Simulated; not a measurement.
# Ga on the Mg site in Sr₂MgMoO₆: how the atoms around it move

Ga on the Mg site in Sr₂MgMoO₆, a crystal with space group I4/m: charge state +1, in a supercell of 40 atoms. The atoms were relaxed with LDA.

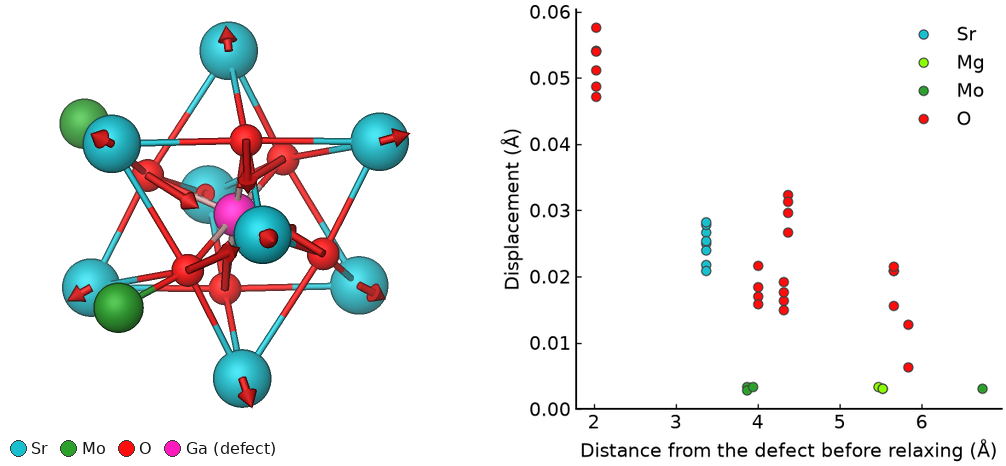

Left: the surroundings of the defect before relaxing, with arrows 26 times as long as the displacements. Right: how far each other atom moves.

The nearest neighbours of the Ga atom are six O. Their distance from it shrinks from 2.02 to 1.98 Å on average. The largest displacement of another atom is 0.06 Å; beyond 3.9 Å, half the shortest distance between a defect and its periodic image, no atom moves by more than 0.04 Å.

Run time: 11 s on 4 threads of Arm Neoverse V2, shared host (relaxation of atoms, LDA, Sr8Mg3GaMo4O24, 40 atoms, charge +1, k-mesh 1×1×1, cutoff 420 eV).
